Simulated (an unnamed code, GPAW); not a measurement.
# Accuracy in the optics of NiSe2 (model structure)

How far do the settings move the optical read-outs of NiSe2 (model structure)? The structure is a model built here, which may or may not match a known phase. The cell is first relaxed with the unnamed code.

Main program and level: GPAW 26.7.0; DFT, PBE, plane-wave PAW (GPAW data sets), scalar-relativistic, RPA, optical limit.

## Step 1: The structure

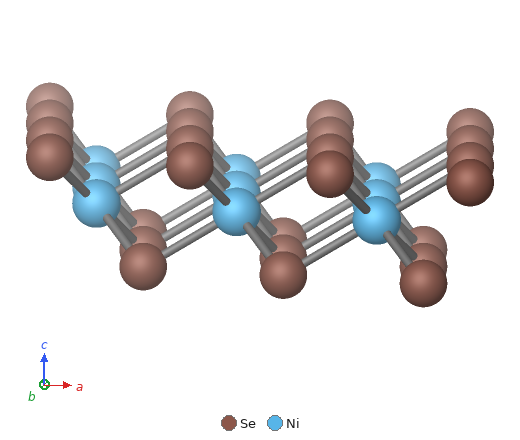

Start, viewed nearly edge on; selenium brown, nickel blue. 3×3×1 cells are drawn. Bonds to atoms that aren't drawn are left out. Some periodic images of atoms are drawn too.

The cell holds 3 atoms: 2 Se and 1 Ni. Cell: a = 3.617 Å, b = 3.617 Å, c = 28.717 Å, α = 90.0°, β = 90.0°, γ = 120.0°. All Pt replaced by Ni in a single layer of PtSe2. Vacuum lies along c. The height across the vacuum is the one that the program set for its solve, not the one typed.

Structure file:

```cif
data_structure
_symmetry_space_group_name_H-M 'P 1'
_symmetry_Int_Tables_number 1
_cell_length_a 3.6170
_cell_length_b 3.6170
_cell_length_c 28.7166
_cell_angle_alpha 90.000
_cell_angle_beta 90.000
_cell_angle_gamma 120.000
_cell_volume 325.36
loop_
_atom_site_label
_atom_site_type_symbol
_atom_site_fract_x
_atom_site_fract_y
_atom_site_fract_z
_atom_site_occupancy
Se1 Se 0.00000 0.00000 0.36546 1
Se2 Se 0.66667 0.33333 0.27985 1
Ni3 Ni 0.33333 0.66667 0.32265 1
```

## Step 2: Relaxation

Spectra hang on bond lengths, so the cell is first brought to its minimum.

This step: DFT, PBE, plane-wave PAW, default files, scalar-relativistic, relaxation (unnamed code).

input.yaml

```yaml
crystal:
  lattice:
    - [3.6170340371, 0.0, 0.0]
    - [-1.8085170186, 3.1324433625, 0.0]
    - [0.0, 0.0, 18.531]
  atoms:
    - { symbol: Se, position: [0.0, 0.0, 0.56632942] }
    - { symbol: Se, position: [0.6666666667, 0.3333333333, 0.43367058] }
    - { symbol: Ni, position: [0.3333333333, 0.6666666667, 0.5], spin: 1.0 }
  periodic: [true, true, false]
magnetization:
  spin_polarized: true
kpoints:
  mp_grid: { grid: [7, 7, 1] }
scf:
  occupations: { method: fermi_dirac, width: 0.05 }
hamiltonian:
  xc: pbe
output:
  forces: true
  stress: true
relax:
  f_tol: 0.02
  max_steps: 50
  cell: {}
```

Started as:

```
dft run input.yaml --threads 1 --pin off --max-ram 4096MiB --backend cpu --events-out ev --progress --plain --runs-dir out
```

Numbers of over 12 decimals in the logs are rounded to 6 here.

The log of the run:

```text
[...]
cell:  # Å, volume = 311.4545 Å³
    - [3.538877, 2.8243750280565195e-11, 0]
    - [-1.769439, 3.064757, 0]
    - [0, 0, 28.71660192808]
  atoms:
    - { symbol: Se, position: [-1.8949519192258262e-19, -1.8949519192258373e-19, 0.365828] }
    - { symbol: Se, position: [0.666667, 0.333333, 0.279478] }
    - { symbol: Ni, position: [0.333333, 0.666667, 0.322653] }
[key lines of the parts left out:]
SCF converged after 11 iterations
Magnetization: 0.0000 μB (25.0000 up, 25.0000 down)
Free energy (F): -16778.615971 eV
Fermi energy:    -4.910658 eV
P = ½ c Tr σ = 0.0016 N/m
```

It took 68 s on 1 thread of Intel Xeon Platinum 8259CL at 2.50GHz (Skylake/Cascade Lake), shared host; peak memory 0.67 GiB.

With the open boundary the program solves in a cell lengthened to 28.7 Å along the normal; volumes below are of that cell.

Relaxation path:

| step | energy less that of the first step (eV) | largest force component (eV/Å) | volume (Å³) |
| --- | --- | --- | --- |
| 1 | 0.0000 | 0.2450 | 325.36 |
| 2 | -0.0291 | 0.0702 | 316.92 |
| 3 | -0.0339 | 0.0186 | 310.63 |
| 4 | -0.0340 | 0.0236 | 311.57 |
| 5 | -0.0340 | 0.0000 | 311.45 |
| 6* | -0.0337 | 0.0001 | 311.45 |

Relaxation steps marked * repeat the geometry before them on a plane-wave basis chosen anew for their cell, so energy and pressure can jump there.

The run keeps the 12 symmetry operations that it works with, so distortions that break them were not tested.

| cell as run | before | after | change |
| --- | --- | --- | --- |
| a (Å) | 3.617 | 3.539 | -2.2 % |
| b (Å) | 3.617 | 3.539 | -2.2 % |

The atoms that moved most (Å, along periodic axes as changes of fractional coordinates times the final cell, across vacuum about the mean position):

| atom | dx | dy | dz | length |
| --- | --- | --- | --- | --- |
| Se1 | 0.000 | 0.000 | 0.011 | 0.011 |
| Se2 | 0.000 | 0.000 | -0.011 | 0.011 |

The relaxed structure:

```xyz
3
Lattice="3.5389 0.0000 0.0000 -1.7694 3.0648 0.0000 0.0000 0.0000 28.7166" Properties=species:S:1:pos:R:3
Se    0.0000    0.0000   10.5053
Se    1.7694    1.0216    8.0257
Ni    0.0000    2.0432    9.2655
```

The relaxation ends with a largest force component of 1.0e-4 eV/Å. The starting moments have collapsed: the run ends non-magnetic.

## Step 3: Ground state

The self-consistent density comes first; it also tells whether there is a gap, which decides the occupations and the need for a Drude term.

This step: DFT, PBE, plane-wave PAW (GPAW data sets), scalar-relativistic, ground state (GPAW 26.7.0).

The cell differs from the one that the last finished run ended in (c 28.717 → 18.531 Å).

gs.py

```python
from ase import Atoms
from ase.dft.bandgap import bandgap
from gpaw import GPAW, PW, FermiDirac

atoms = Atoms(['Se', 'Se', 'Ni'],
              cell=[[3.538877024558, 0.000000000000, 0.000000000000],
                    [-1.769438512279, 3.064757404136, 0.000000000000],
                    [0.000000000000, 0.000000000000, 18.531000000000]],
              scaled_positions=[[1.000000000000, 1.000000000000, 0.566906455200],
                                [0.666666666667, 0.333333333333, 0.433093544800],
                                [0.333333333333, 0.666666666667, 0.500000000000]],
              pbc=[True, True, False])
atoms.set_initial_magnetic_moments([0.0, 0.0, 1.0])
atoms.calc = GPAW(mode=PW(500), xc='PBE', kpts={'size': (7, 7, 1), 'gamma': True},
                  occupations=FermiDirac(0.05), maxiter=150, txt='gs.txt')
print('energy (eV)', atoms.get_potential_energy())
print('Fermi level (eV)', atoms.calc.get_fermi_level())
print('valence electrons', atoms.calc.get_number_of_electrons())
print('gap (eV)', bandgap(atoms.calc, output=None)[0])
print('direct gap (eV)', bandgap(atoms.calc, direct=True, output=None)[0])
print('moments', atoms.get_magnetic_moments().round(3).tolist())
atoms.calc.write('gs.gpw')
```

Started as:

```
OMP_NUM_THREADS=1 python gs.py
```

The log of the run:

```text
__  _  _
 | _ |_)|_||  |
 |__||  | ||/\| - 26.7.0

Versions:
  Python: 3.12.14
  ASE:    3.29.0
  Numpy:  2.5.5
  Scipy:  1.18.1
  Libxc:  7.0.0

Input parameters:
  mode=PW(ecut=500.0),
  kpts=MonkhorstPack(size=(7, 7, 1), gamma=True),
  maxiter=150,
  occupations=Occupations(name='fermi-dirac', width=0.05, fixmagmom=False),
  xc=XC(name='PBE')

Diagonalizing LCAO Hamiltonian
Converting LCAO to pw mode

[...]
|         19 |         3.715 |     0.000 |         3.715 |     0.000 |

Gap: 0.365 eV
Transition (v -> c):
  (s=0, k=0, n=13, [0.00, 0.00, 0.00]) -> (s=0, k=6, n=14, [0.43, 0.29, 0.00])
Direct/indirect transitions are different
Direct gap: 0.999 eV
Transition at: (s=0, k=1, n=13, [0.14, 0.00, 0.00])
vacuum-level: 3.350  # V

--- standard output ---
energy (eV) -14.994019
Fermi level (eV) -1.562132
valence electrons 28.0
gap (eV) 0.365063
direct gap (eV) 0.998883
moments [-0.0, -0.0, 0.0]
[key lines of the parts left out:]
Converged in 17 steps
Free energy:     -14.995007
dipole moment: (20.349107, -11.748531, 0.000141)  # |e|*Ang
```

This step gave:

```
energy                 : -14.99 eV
Fermi energy           : -1.562 eV
gap on the k-mesh      : 0.3651 eV
direct gap on the mesh : 0.9989 eV
electrons              : 28
```

There is a gap, 0.37 eV on this mesh (points off the mesh can give less), so no carriers' term is needed.

## Step 4: Bands for the response

The response needs many more empty bands than the density does.

This step: DFT, PBE, plane-wave PAW (GPAW data sets), scalar-relativistic, bands at fixed density (GPAW 26.7.0).

nscf.py

```python
from ase.dft.bandgap import bandgap
from gpaw import GPAW, FermiDirac

calc = GPAW('gs.gpw').fixed_density(kpts={'size': (18, 18, 1), 'gamma': True}, nbands=55, convergence={'bands': 49},
                                    occupations=FermiDirac(0.001), txt='nscf.txt')
print('gap (eV)', bandgap(calc, output=None)[0])
print('direct gap (eV)', bandgap(calc, direct=True, output=None)[0])
print('top band over the Fermi level (eV)', min(calc.get_eigenvalues(kpt=k)[48] for k in range(len(calc.get_ibz_k_points()))) - calc.get_fermi_level())
calc.write('full.gpw', mode='all')
```

Started as:

```
OMP_NUM_THREADS=1 python nscf.py
```

The log of the run:

```text
Diagonalizing LCAO Hamiltonian
Converting LCAO to pw mode
convergence criteria:
- Maximum integral of absolute [eigenst]ate change: 4e-08 eV^2 / valence electron
maximum number of iterations: 150

SCF iterations
|iter     |      energy | eigst |  dens |  magmom |
|iter:   1||             | +3.53 |       |  +0.0000|
|iter:   2||             | +2.28 |       |  +0.0000|
|iter:   3||             | +1.57 |       |  +0.0000|
[...]
|iter:  14||             | -6.75 |       |  +0.0000|
|iter:  15||             | -7.23 |       |  +0.0000|
|iter:  16||             | -7.53c|       |  +0.0000|
SCF steps: 16
  __  _  _
 | _ |_)|_||  |
 |__||  | ||/\| - 26.7.0

Versions:
  Python: 3.12.14
  ASE:    3.29.0
  Numpy:  2.5.5
  Scipy:  1.18.1
  Libxc:  7.0.0

Input parameters:
  mode=PW(ecut=500.0),
  convergence={'bands': 49},
  gpts=array([20, 20, 96]),
  kpts=MonkhorstPack(size=(18, 18, 1), gamma=True),
  maxiter=150,
  nbands=55,
  occupations=Occupations(name='fermi-dirac', width=0.001, fixmagmom=False),
  parallel={},
  xc=XC(name='PBE')

--- standard output ---
gap (eV) 0.223269
direct gap (eV) 0.707960
top band over the Fermi level (eV) 18.115279
```

This step gave:

```
gap on the k-mesh      : 0.2233 eV
direct gap on the mesh : 0.7080 eV
```

## Step 5: Dielectric function, RPA

Transitions between filled and empty bands, summed over the zone, give the optical response, so mesh, band count and broadening shape it.

The induced potential is part of this response.

This step: DFT, PBE, plane-wave PAW (GPAW data sets), scalar-relativistic, RPA, optical limit (GPAW 26.7.0).

df.py

```python
from gpaw.response.df import DielectricFunction

df = DielectricFunction('full.gpw', frequencies={'type': 'nonlinear', 'domega0': 0.03, 'omega2': 8},
                        ecut=30,
                        eta=0.2,
                        nbands=49,
                        truncation='2D',
                        txt='df.txt')
for direction in ['x', 'z']:
    df.get_polarizability(xc='RPA', direction=direction, filename=f'df_{direction}.csv')
```

Started as:

```
OMP_NUM_THREADS=1 python df.py
```

The log of the run:

```text
Using integrator: PointIntegrator
NonLinearFrequencyDescriptor(from 0.000 to 85.358 eV, 526 points)
Nonperiodic BCs:  [False False  True]
Using integrator: PointIntegrator
NonLinearFrequencyDescriptor(from 0.000 to 85.358 eV, 526 points)
Nonperiodic BCs:  [False False  True]

Calculating chi0 body with:
    Ground state adapter containing:
    Number of spins: 2
    Number of kpoints: 324
    Number of irreducible kpoints: 37
    Number of completely occupied states: 14
    Number of partially occupied states: 14

    Linear response parametrization:
    q_c: [0.0, 0.0, 0.0]
[...]
Calculating chi0 optical extensions with:
    Ground state adapter containing:
    Number of spins: 2
    Number of kpoints: 324
    Number of irreducible kpoints: 37
    Number of completely occupied states: 14
    Number of partially occupied states: 14

    Linear response parametrization:
    Number of frequency points: 526
    Planewave cutoff: 30.0
    Number of bands: 49
    Number of planewaves: 83
    Broadening (eta): 0.2
Integrating chi0 head and wings.

Symmetries of q_c:
    Direct symmetries (Uq -> q): 6
    Indirect symmetries (TUq -> q): 6
In total 12 allowed symmetries.

37 groups of equivalent kpoints. 88.580247% reduction.

Integral kind: spectral function wings
```

Numbers from this step:

- static polarisability along x: 15.99 Å

Sum at mesh points, not converged in k; values under the direct gap are tails of Lorentzian lines. Table of absorbance of the free sheet, E ∥ x by photon energy; read off at these points:

| photon energy (eV) | absorbance of the free sheet, E ∥ x (%) |
| --- | --- |
| 0.0 | 0 |
| 1.0 | 10.1 |
| 1.2 | 11.1 |
| 2.0 | 7.91 |
| 3.0 | 8.53 |
| 4.0 | 4.88 |
| 5.0 | 5.12 |
| 6.0 | 5.21 |
| 7.0 | 9.05 |
| 7.3 | 9.15 |
| 8.0 | 7.40 |
| 9.0 | 6.91 |
| 10.0 | 8.10 |
| 11.0 | 8.30 |
| 11.6 | 8.78 |
| 12.0 | 7.70 |
| 13.0 | 5.17 |
| 14.0 | 4.88 |
| 15.0 | 5.15 |
| 16.0 | 5.16 |
| 17.0 | 4.34 |
| 18.0 | 3.55 |

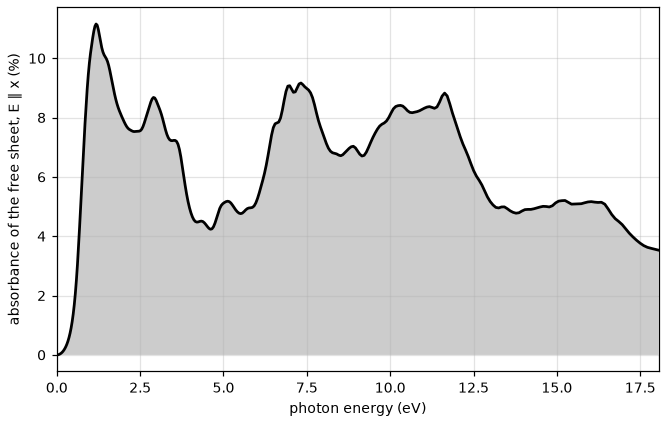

Absorbance of the free sheet, E ∥ x against photon energy.

The most distinct maxima of the absorbance of the free sheet, E ∥ x lie at 1.18, 7.32 and 11.63 eV, the highest at 1.18 eV. 

## Step 6: Broadening, 0.3 eV

The broadening is typed; it stands in for lifetimes and for the finite mesh, and it sets peak heights.

df.py, as its differences from that of step 5:

```diff
@@ -4,3 +4,3 @@
                         ecut=30,
-                        eta=0.2,
+                        eta=0.3,
                         nbands=49,
@@ -8,3 +8,3 @@
                         txt='df.txt')
-for direction in ['x', 'z']:
+for direction in ['x']:
     df.get_polarizability(xc='RPA', direction=direction, filename=f'df_{direction}.csv')
```

Started as:

```
OMP_NUM_THREADS=1 python df.py
```

The log of the run:

```text
Using integrator: PointIntegrator
NonLinearFrequencyDescriptor(from 0.000 to 85.358 eV, 526 points)
Nonperiodic BCs:  [False False  True]
Using integrator: PointIntegrator
NonLinearFrequencyDescriptor(from 0.000 to 85.358 eV, 526 points)
Nonperiodic BCs:  [False False  True]

Calculating chi0 body with:
    Ground state adapter containing:
    Number of spins: 2
    Number of kpoints: 324
    Number of irreducible kpoints: 37
    Number of completely occupied states: 14
    Number of partially occupied states: 14

    Linear response parametrization:
    q_c: [0.0, 0.0, 0.0]
[...]
Calculating chi0 optical extensions with:
    Ground state adapter containing:
    Number of spins: 2
    Number of kpoints: 324
    Number of irreducible kpoints: 37
    Number of completely occupied states: 14
    Number of partially occupied states: 14

    Linear response parametrization:
    Number of frequency points: 526
    Planewave cutoff: 30.0
    Number of bands: 49
    Number of planewaves: 83
    Broadening (eta): 0.3
Integrating chi0 head and wings.

Symmetries of q_c:
    Direct symmetries (Uq -> q): 6
    Indirect symmetries (TUq -> q): 6
In total 12 allowed symmetries.

37 groups of equivalent kpoints. 88.580247% reduction.

Integral kind: spectral function wings
```

Read-outs, printed or worked out from the files:

| Quantity | Value |
| --- | --- |
| static polarisability along x | 15.39 Å |

The runs together. The absorbance of the free sheet by photon energy; read off at these points:

| photon energy (eV) | base run (%) | broadening, 0.3 eV (%) |
| --- | --- | --- |
| 0.0 | 0 | 0 |
| 1.0 | 10.1 | 8.48 |
| 1.2 | 11.1 | 9.68 |
| 2.0 | 7.91 | 7.96 |
| 3.0 | 8.53 | 8.17 |
| 4.0 | 4.88 | 5.31 |
| 5.0 | 5.12 | 5.10 |
| 6.0 | 5.21 | 5.50 |
| 7.0 | 9.05 | 8.62 |
| 7.3 | 9.15 | 8.77 |
| 8.0 | 7.40 | 7.47 |
| 9.0 | 6.91 | 6.96 |
| 10.0 | 8.10 | 7.99 |
| 11.0 | 8.30 | 8.20 |
| 11.6 | 8.78 | 8.40 |
| 12.0 | 7.70 | 7.61 |
| 13.0 | 5.17 | 5.37 |
| 14.0 | 4.88 | 4.95 |
| 15.0 | 5.15 | 5.13 |
| 16.0 | 5.16 | 5.11 |
| 17.0 | 4.34 | 4.35 |
| 18.0 | 3.55 | 3.59 |

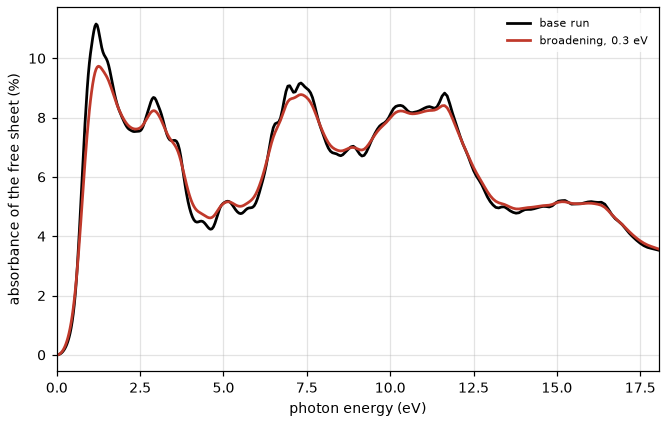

Absorbance of the free sheet against photon energy.

The static polarisability goes from 16.0 to 15.4 Å.

## Step 7: Fewer bands

Transitions reach only as high as the empty bands summed, and the bands left out also lower the static response.

df.py, as its differences from that of step 6:

```diff
@@ -4,4 +4,4 @@
                         ecut=30,
-                        eta=0.3,
-                        nbands=49,
+                        eta=0.2,
+                        nbands=25,
                         truncation='2D',
```

Started as:

```
OMP_NUM_THREADS=1 python df.py
```

The log of the run:

```text
Using integrator: PointIntegrator
NonLinearFrequencyDescriptor(from 0.000 to 75.033 eV, 513 points)
Nonperiodic BCs:  [False False  True]
Using integrator: PointIntegrator
NonLinearFrequencyDescriptor(from 0.000 to 75.033 eV, 513 points)
Nonperiodic BCs:  [False False  True]

Calculating chi0 body with:
    Ground state adapter containing:
    Number of spins: 2
    Number of kpoints: 324
    Number of irreducible kpoints: 37
    Number of completely occupied states: 14
    Number of partially occupied states: 14

    Linear response parametrization:
    q_c: [0.0, 0.0, 0.0]
[...]
Calculating chi0 optical extensions with:
    Ground state adapter containing:
    Number of spins: 2
    Number of kpoints: 324
    Number of irreducible kpoints: 37
    Number of completely occupied states: 14
    Number of partially occupied states: 14

    Linear response parametrization:
    Number of frequency points: 513
    Planewave cutoff: 30.0
    Number of bands: 25
    Number of planewaves: 83
    Broadening (eta): 0.2
Integrating chi0 head and wings.

Symmetries of q_c:
    Direct symmetries (Uq -> q): 6
    Indirect symmetries (TUq -> q): 6
In total 12 allowed symmetries.

37 groups of equivalent kpoints. 88.580247% reduction.

Integral kind: spectral function wings
```

Numbers from this step:

| Item | Value |
| --- | --- |
| static polarisability along x | 15.87 Å |

The runs together. The absorbance of the free sheet by photon energy; read off at these points:

| photon energy (eV) | base run (%) | fewer bands (%) |
| --- | --- | --- |
| 0.0 | 0 | 0 |
| 1.0 | 10.1 | 10.0 |
| 1.2 | 11.1 | 11.1 |
| 2.0 | 7.91 | 7.94 |
| 3.0 | 8.53 | 8.61 |
| 4.0 | 4.88 | 4.95 |
| 5.0 | 5.12 | 5.18 |
| 6.0 | 5.21 | - |
| 7.0 | 9.05 | - |
| 7.3 | 9.15 | - |
| 8.0 | 7.40 | - |
| 9.0 | 6.91 | - |
| 10.0 | 8.10 | - |
| 11.0 | 8.30 | - |
| 11.6 | 8.78 | - |
| 12.0 | 7.70 | - |
| 13.0 | 5.17 | - |
| 14.0 | 4.88 | - |
| 15.0 | 5.15 | - |
| 16.0 | 5.16 | - |
| 17.0 | 4.34 | - |
| 18.0 | 3.55 | - |

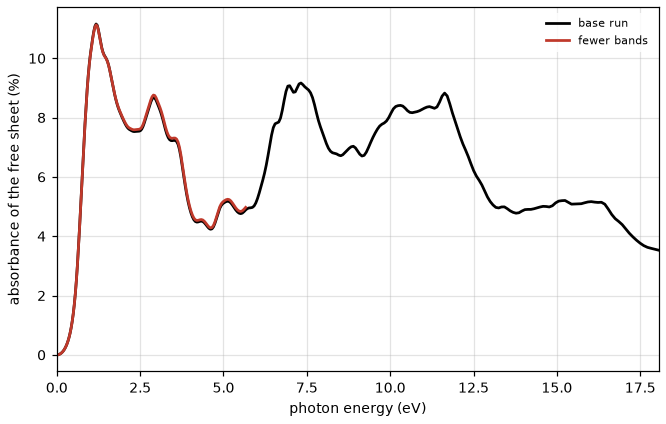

Absorbance of the free sheet, plotted against photon energy.

The static polarisability goes from 16.0 to 15.9 Å.

(Continued in part 2 of 2.)

[Machine, clock and banner lines and Python warnings are left out of the logs.]

[Logs are printed without paths, hosts, clocks, repeated set-up lines and the standing remarks that a program may print on its own settings, such as how far it seeks lower states.]

[Hosts, paths, dates, database ids (printed as entryN), source tags and the programs' standing remarks are cut or masked in the printed files.]
